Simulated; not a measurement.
## BN: single-point calculation

- system: BN (16 atoms in the cell)
- method: DFT, PBE, dispersion d3bj, plane waves, PAW, no spin polarisation

The structure derives from an entry of the Crystallography Open Database.

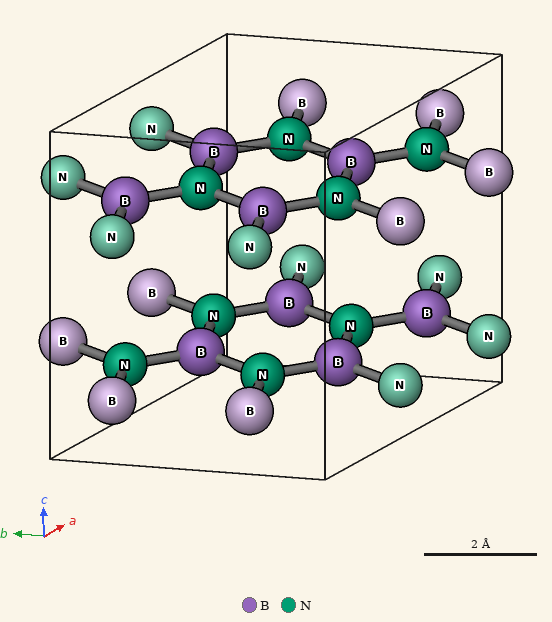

The structure as given in the input (ball-and-stick view of the cell of the calculation, seen at an oblique angle; neighbours outside the cell are drawn fainter). An atom can appear more than once, as a periodic image.

### Input
```yaml
crystal:
  lattice:
    - [2.5064918741, -4.3412469132, -4.0449e-06]
    - [2.506424282, 4.3412078889, 4.59898e-05]
    - [5.5366e-05, 3.81308e-05, 6.6086206613]
  atoms:
    - { symbol: B, position: [0.3325900524, 0.166516544, 0.2499608342] }
    - { symbol: B, position: [0.832589369, 0.1665446862, 0.2499574986] }
    - { symbol: B, position: [0.3326027127, 0.6665191284, 0.2499651226] }
    - { symbol: B, position: [0.8326009181, 0.6665420361, 0.249961076] }
    - { symbol: B, position: [0.6674021458, 0.3334746985, 0.7500381235] }
    - { symbol: B, position: [0.1673961057, 0.3334616247, 0.7500384497] }
    - { symbol: B, position: [0.6674032352, 0.8334690076, 0.7500400993] }
    - { symbol: B, position: [0.1674129919, 0.8334742581, 0.7500386487] }
    - { symbol: "N", position: [0.3340715847, 0.1668053029, 0.7500352053] }
    - { symbol: "N", position: [0.8340656081, 0.1668039583, 0.750034809] }
    - { symbol: "N", position: [0.3340680701, 0.6667949596, 0.7500431575] }
    - { symbol: "N", position: [0.8340786773, 0.6668087863, 0.7500386902] }
    - { symbol: "N", position: [0.66592296, 0.3332053805, 0.2499496814] }
    - { symbol: "N", position: [0.1659261366, 0.3331877519, 0.2499603431] }
    - { symbol: "N", position: [0.6659372563, 0.8332083472, 0.2499643381] }
    - { symbol: "N", position: [0.1659321758, 0.8331835295, 0.249973923] }
kpoints:
  mp_grid: { grid: [6, 6, 4] }
hamiltonian:
  xc: pbe
  dispersion: d3bj
scf:
  occupations: { method: gaussian, width: 0.05 }
output:
  forces: true
  eigenvalues: true
  stress: true
accuracy: medium
```

Hardware: 2 threads of Intel Xeon (Sapphire Rapids), 32 GiB of memory available, shared host.

Launched with:
```bash
dft run input.yaml --threads 2 --pin off --max-ram 5120MiB --backend cpu --events-out ev --progress --plain --runs-dir out
```

### Output
```
Warning: at least one further symmetry operation maps every atom of the structure, as the run holds it, onto an atom to within 1.95e-5 (fractional), and is not used: to satisfy it, and what else the atoms miss by up to 2.00e-5, twice crystal.symmetry.tolerance (1.0e-5), an atom would have to move by the tolerance or more, and atoms are only ever moved by less. The run uses 1 unitary operations. The run imposes no operation that its atoms and lattice do not hold. Figures that only the operations left out would make equal are not made equal, and some can differ by far more than the structure misses those operations by: interpolated phonon frequencies and what the tetrahedron methods give by atom among them (crystal.symmetry.tolerance lists what is known). If the more symmetric structure is meant (of a frozen-density pass: in the run whose state it reads), write the positions to more decimals or symmetrise them, or raise the tolerance above 1.79e-5 and check the number of symmetry operations that the run reports. If the atoms are displaced on purpose, the operation is rightly left out
Engine: dft, x86_64-unknown-linux-gnu
Pseudopotentials: kind: paw
Pseudopotential: B, paw, valence charge 3, recommended cutoff 420 eV (normal), B.paw
Pseudopotential: N, paw, valence charge 5, recommended cutoff 420 eV (normal), N.paw
Functional definition: PBE
  parameter kappa = 0.804
  parameter beta = 0.06672455060314922
  exchange = pbe_x(kappa = kappa, mu = beta*pi^2/3)
  correlation = pbe_c(beta = beta)
Crystal: 16 atoms, lattice volume = 143.818 Å³
Basis set: ecut = 420 eV, 2837 PW (Γ), exchange–correlation on 72×72×90 points (8 copies of the dense FFT grid, shifted against one another)
Bands: 48, of which v1, the nominal top of the filled ones, is band 32 counted from 1 (31 counted from 0)
Symmetry: 1 space group operations
Space group: P1 (ITA 1), of the structure as read, at distance tolerance 5.2e-5 Å
k-points: 76 of 144 (time reversal used)
Non-local potential: B, projectors of the file, l = 0: 2, l = 1: 2, l = 2: 1
Non-local potential: N, projectors of the file, l = 0: 2, l = 1: 2, l = 2: 1
PAW form: soft (Blöchl's): semilocal exchange-correlation on the pseudo side does not see the compensation charge
PAW one-centre angular grid: B, 110 points (default); XC on 64 Gauss nodes
PAW one-centre angular grid: N, 110 points (default); XC on 64 Gauss nodes
Initial density: superposition of atomic densities (neutral atoms: chi_scale 0, normalization atom), corrected by the library's trained network
Initial wavefunctions: pseudopotential atomic-orbital guess
Functional: x = pbe(κ = 0.804, μ = 0.2195149727645171), c = pbe(β = 0.06672455060314922)
SCF iter   1: F=—  HF=-4341.482531 eV  |F-HF|=—  |Δ(HF+E_count)|=         —  Δρ=1.50e-3  dr2=1.01e-3  ethr=1.77e-3  ⟨swp⟩=6.7  Hψ=17239  notcnv=0  defer=98
preconditioner: auto → Resta (q_TF=auto, 2.384 Å⁻¹)  ε∞=3.5  [insulator: Δε(μ)=4.255 eV  Ē_g=15.800 eV  σ=0.050 eV  W_gap=1.00  n_scr=22 (ndim 8)  ℏωp=24.8 eV  f_vac=0.020  D(μ)=0.00/eV (n_scr^D=0)  ε∞_Penn≈3.5]
SCF iter   2: F=—  HF=-4341.487471 eV  |F-HF|=—  |Δ(HF+E_count)|=   4.94e-3  Δρ=7.78e-4  dr2=1.73e-4  ethr=1.58e-6  ⟨swp⟩=2.0  Hψ=6702  notcnv=0  defer=265
SCF iter   3: F=—  HF=-4341.488847 eV  |F-HF|=—  |Δ(HF+E_count)|=   1.38e-3  Δρ=3.22e-4  dr2=4.07e-5  ethr=2.70e-7  ⟨swp⟩=2.0  Hψ=5345  notcnv=0  defer=12
automatic band count: iteration 3 solves 40 bands in place of 48: the levels show a gap, and the empty bands left out lie too high to hold charge; the band table lists the bands solved (type scf.n_extra_bands for more)
SCF iter   4: F=—  HF=-4341.489087 eV  |F-HF|=—  |Δ(HF+E_count)|=   2.40e-4  Δρ=3.88e-5  dr2=2.43e-6  ethr=6.36e-8  ⟨swp⟩=2.0  Hψ=5393  notcnv=0  defer=12
SCF iter   5: F=—  HF=-4341.489091 eV  |F-HF|=—  |Δ(HF+E_count)|=   3.86e-6  Δρ=9.61e-6  dr2=1.73e-7  ethr=3.79e-9  ⟨swp⟩=2.0  Hψ=5392  notcnv=0  defer=12
SCF iter   6: F=-4341.489091 eV  HF=-4341.489091 eV  |F-HF|=3.48e-9  |Δ(HF+E_count)|=   2.66e-7  Δρ=2.16e-6  dr2=3.67e-9  ethr=1.56e-10  ⟨swp⟩=8.4  Hψ=12448  notcnv=0
SCF 1 converged in 6 iterations: F = -4341.489091 eV  dr2 = 3.67e-9
  greatest PAW one-centre occupation: 0.797 electrons in one spin orbital (limit 2), on the N atom at site 8 (counted from 0), in its partial waves of l = 0
```

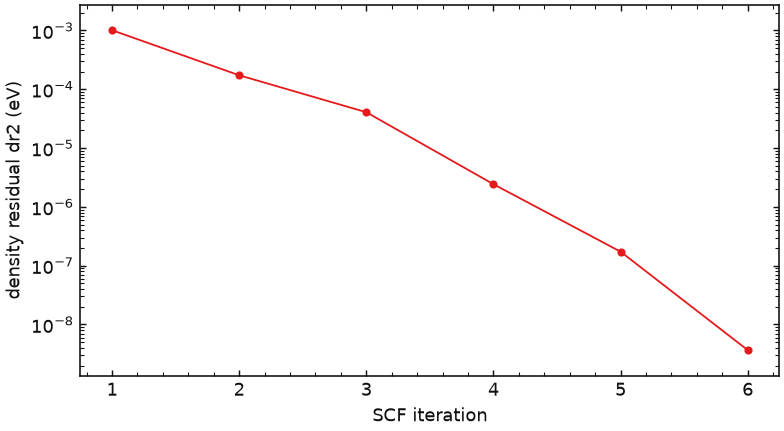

Convergence of the self-consistent field: density residual dr2 against the SCF iteration. The residual falls at every step.

```
SCF converged after 6 iterations
Free energy (F): -4341.489091 eV
Harris-Foulkes:  -4341.489091 eV  (|F-HF|=3.48e-9)
Internal energy: -4341.489091 eV  (E = F + TS)
E sigma→0 (E₀):  -4341.489091 eV
Fermi energy:    6.911315 eV
--- Per-component energies (eV) ---
  E_band       = -149.214441
  E_kinetic    = 1466.636098
  E_local      = -2750.953390  (includes V_loc(G=0)·N_el)
  E_nonlocal   = 462.411299
  E_hartree    = 885.224659
  E_xc         = -737.586912
  E_vxc        = -915.112491  (∫ρ·V_xc dr)
  E_paw        = -1654.455908  (= ΣΔE_a)
  E_vpaw       = -182.646289  (= ΣTr[D̂ρ^β])
  E_aug_tail   = 0.000819  (compensation charges beyond the density's cutoff)
  E_ewald      = -2010.498246
  E_disp       = -2.267509  (pairwise vdW)
  E_smearing   = -0.000000  (= −TS)
  E_closure    = -0.000000  (closes the sum)
  Σ components = -4341.489091   (vs F -4341.489091, Δ=0.00e0)
--- Forces (eV/Å), atoms counted from 1 ---
  atom   1  B      0.00071081     0.00030240     0.00017661
  atom   2  B      0.00015564    -0.00230589     0.00026340
  atom   3  B      0.00051600     0.00048239     0.00009777
  atom   4  B     -0.00052274    -0.00096831     0.00023773
  atom   5  B      0.00026257    -0.00016543    -0.00020559
  atom   6  B      0.00047104     0.00063448    -0.00016346
  atom   7  B     -0.00031480     0.00017251    -0.00024841
  atom   8  B     -0.00117835     0.00025726    -0.00013394
  atom   9  N     -0.00038313     0.00005272    -0.00005924
  atom  10  N     -0.00060906    -0.00019180    -0.00002068
  atom  11  N      0.00071379     0.00056633    -0.00032010
  atom  12  N     -0.00069000     0.00070678    -0.00015487
  atom  13  N      0.00025786    -0.00063747     0.00054201
  atom  14  N      0.00033245     0.00020771     0.00020511
  atom  15  N     -0.00055591     0.00015944     0.00004855
  atom  16  N      0.00083391     0.00072695    -0.00026483
  max |Σ_I F_I| component: 8.11e-8 eV/Å
--- Stress (GPa, compression-positive) ---
       -0.008807       0.002117      -0.000081
        0.002117      -0.002100      -0.000069
       -0.000081      -0.000069       0.019152
  P = ⅓ Tr σ = 0.0027 GPa (0.027 kbar)
--- Band table (eV; the first three rows and the last of 76) ---
  k-point 0: bands = ["-13.0054", "-12.6999", "-9.8136", "-9.8132", "-9.8126", "-9.7396", "-9.7387", "-9.7382", "-4.1134", "-4.1126", "-4.1111", "-4.0460", "-4.0444", "-4.0435", "-1.4414", "0.6354", "0.6355", "0.6357", "0.7038", "0.7039", "0.7042", "0.7345", "3.3243", "3.3257", "3.3285", "3.4454", "3.4456", "3.4834", "3.4835", "4.3582", "4.3639", "4.3669", "9.0411", "9.0480", "9.0612", "10.0710", "10.4345", "10.4455", "10.4513", "14.2960"]
  k-point 1: bands = ["-12.9629", "-12.7472", "-9.8023", "-9.8021", "-9.8016", "-9.7501", "-9.7494", "-9.7490", "-4.1066", "-4.1060", "-4.1050", "-4.0590", "-4.0579", "-4.0573", "-1.1765", "0.3401", "0.6454", "0.6455", "0.6458", "0.6936", "0.6937", "0.6940", "3.4512", "3.4514", "3.4787", "3.4787", "3.4831", "3.4842", "3.4863", "4.2228", "4.2265", "4.2284", "9.1311", "9.1357", "9.1443", "10.1125", "10.1202", "10.1243", "10.7791", "14.2510"]
  k-point 2: bands = ["-12.8578", "-12.8574", "-9.7758", "-9.7758", "-9.7757", "-9.7756", "-9.7756", "-9.7755", "-4.0857", "-4.0856", "-4.0856", "-4.0855", "-4.0855", "-4.0854", "-0.4802", "-0.4787", "0.6690", "0.6691", "0.6691", "0.6692", "0.6694", "0.6695", "3.4646", "3.4647", "3.4648", "3.4648", "3.8640", "3.8641", "3.8642", "3.8649", "3.8650", "3.8651", "9.5161", "9.5164", "9.5165", "9.5172", "9.5173", "9.5175", "12.4554", "12.4573"]
  k-point 75: bands = ["-11.7059", "-11.7058", "-11.7056", "-11.7055", "-9.8972", "-9.8972", "-9.8970", "-9.8969", "-2.7982", "-2.7982", "-2.7981", "-2.7981", "-1.0740", "-1.0740", "-1.0738", "-1.0737", "-0.3103", "-0.3103", "-0.3102", "-0.3102", "1.1012", "1.1012", "1.1026", "1.1027", "1.8491", "1.8492", "1.8492", "1.8493", "3.6532", "3.6533", "3.6543", "3.6543", "10.4696", "10.4698", "10.4704", "10.4706", "12.9912", "12.9913", "12.9926", "12.9927"]
```

### Results in brief

```json
{"quantity": "outcome", "value": "converged"}
{"quantity": "space group (tolerance 0.01 Å)", "value": "Cmcm (63)"}
{"quantity": "electrons treated", "value": "64"}
{"quantity": "free energy", "value": "−4341.4891 eV"}
{"quantity": "Fermi energy", "value": "6.911 eV"}
{"quantity": "gap on the k-point mesh", "value": "4.26 eV"}
{"quantity": "pressure", "value": "0.00 GPa"}
{"quantity": "largest force (length of the vector)", "value": "0.002 eV/Å"}
{"quantity": "wall time", "value": "12 s (CPU time 23 s)"}
{"quantity": "peak memory", "value": "0.69 GiB"}
```

### Notes

Settings chosen away from the usual ones: accuracy set to medium; basis.ecutwfc removed.
